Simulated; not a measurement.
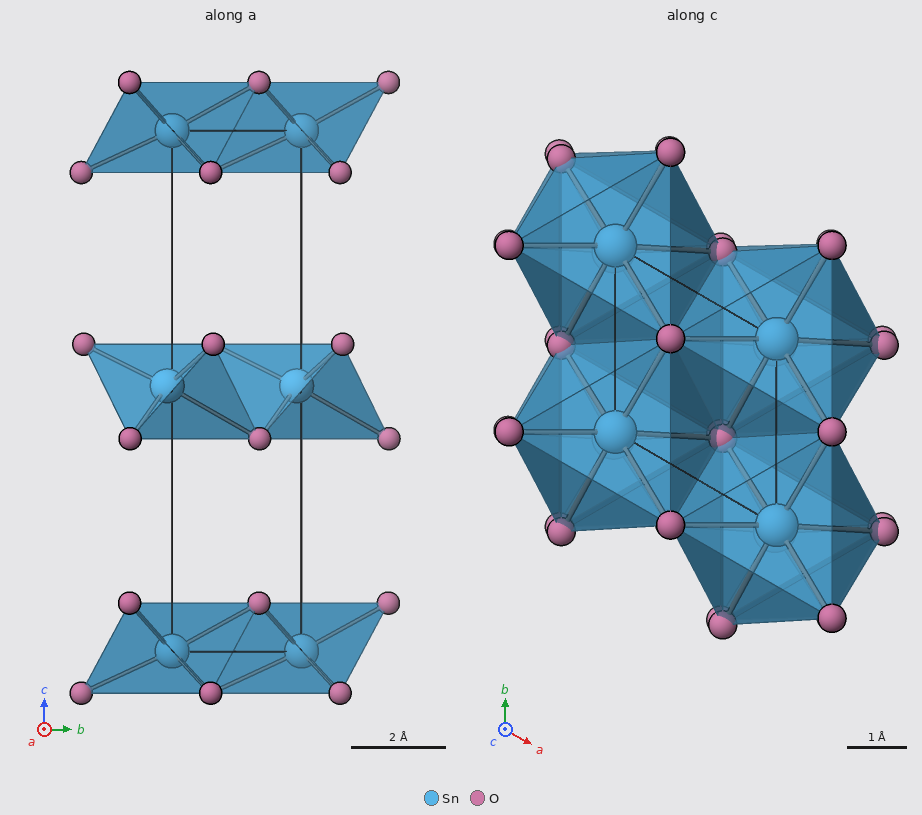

The structure above is drawn in polyhedral style and viewed along the a axis and along the c axis. Lines trace the edges of the unit cell. A few atoms beyond the faces are included.

SnO$_{2}$, a = 3.19 Å, b = 3.19 Å, c = 11.11 Å, α = 90.00°, β = 90.00°, γ = 120.00°.

Run with an electronic-structure code, DFT r2SCAN, scalar-relativistic, plane waves, PAW and these settings: a 500 eV plane-wave basis, a 12×12×2 sampling of the Brillouin zone, Gaussian smearing of 0.05 eV, no spin polarisation.

### What is the electronic character?

A semiconductor at this level, with a gap of 2.74 eV on the k-mesh (the true edges may lie between mesh points, so the gap can be somewhat smaller).

### What pressure does the calculation give for this cell?

The computed pressure is 2.1 GPa (compressed: it would expand). The stress isn't hydrostatic: its largest component is 3.3 GPa.

Starting structure: a structure listed in the Materials Project. The cell was then strained or its atoms displaced on purpose. The program was used for an electronic-structure calculation on it.

At this level of theory the run's own cell isn't at rest (forces up to 3.2 eV/Å), so its distances can differ from those at equilibrium, the more so the softer the solid.

A run of the r2SCAN single point behind this (6 atoms in its input) took 2.2 min on one thread of Arm Neoverse V1, with a peak memory of 0.77 GiB. The command was `dft run input.yaml --threads 1 --pin off --max-ram 2560MiB --backend cpu --events-out ev --progress --plain --runs-dir out`. The host was shared, so the time is rough. The program was a development build.
